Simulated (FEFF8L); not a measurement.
# EXAFS of NiSe at the Ni K edge

Sederholmite (NiSe), hexagonal, space group P6₃/mmc (No. 194), with a = 3.661 Å and c = 5.356 Å. The EXAFS of the Ni atoms was computed with FEFF from the structure: scattering paths within 5.5 Å, amplitude factor 0.9. Left: the oscillations, weighted by k². Right: the size of their Fourier transform over k from 3 to 14.5 1/Å. Ticks at the foot mark the neighbours' distances.

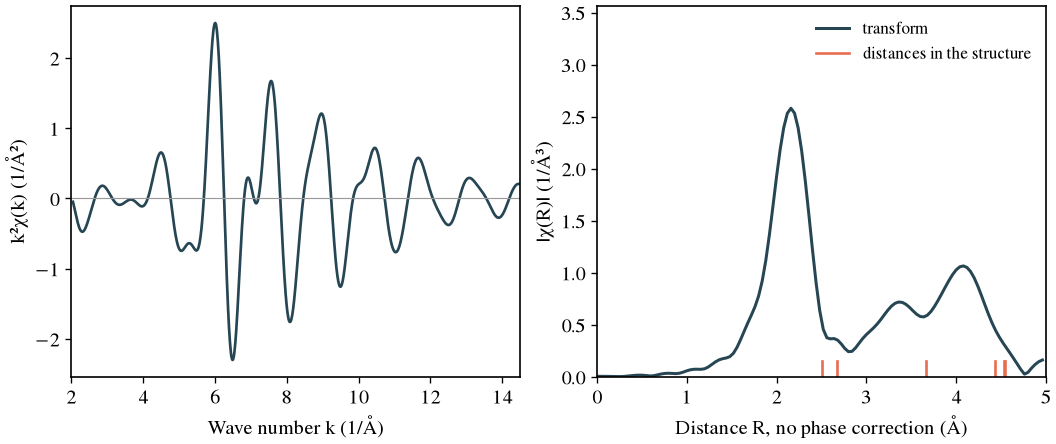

The nearest neighbours are six Se at 2.50 Å, two Ni at 2.68 Å, six Ni at 3.66 Å and six Se at 4.43 Å. The transform's peaks needn't stand at these distances: no phase correction is made, shells interfere, scattering over several neighbours adds peaks of its own, and a heavy neighbour alone can give two peaks. The damping is that of 300 K in a Debye model with an assumed Debye temperature of 350 K. One Debye temperature serves for all pairs, so stiff bonds are damped too much and soft ones too little.

The run (FEFF8L, EXAFS paths, NiSe, core hole full) took 0.55 s on 1 thread of Arm Neoverse V1, shared host.
